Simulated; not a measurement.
# PbO: zone-centre modes as displacements

PbO, tetragonal, space group P4/nmm (No. 129). Drawn are three of the zone-centre modes. The arrows give direction and relative size of each atom's displacement. Modes computed with PBE by linear response (a plane-wave cutoff of 420 eV and 6 × 6 × 6 k-points), at the computed lattice constants.

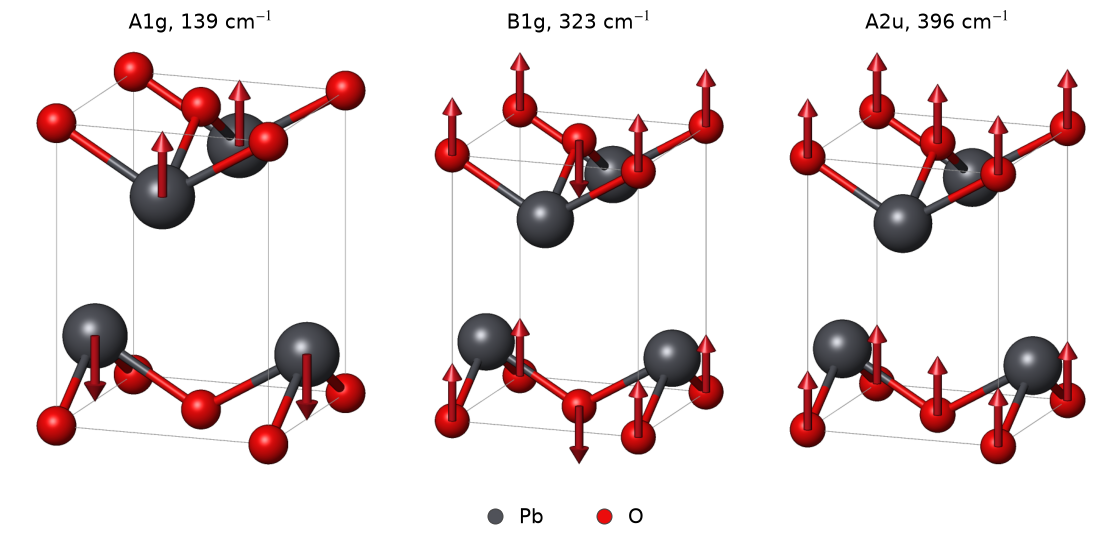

- The A1g mode at 139 cm⁻¹: the O atoms stay at rest and the Pb atoms move.
- The B1g mode at 323 cm⁻¹: only O atoms move.
- The A2u mode at 396 cm⁻¹: O has 93 % of the kinetic energy.

Run time: 41 s on 4 threads of Intel Xeon at 2.50GHz (Skylake/Cascade Lake), shared host (DFPT phonons, PBE, PbO, 4 atoms, k-mesh 6×6×6, cutoff 420 eV).
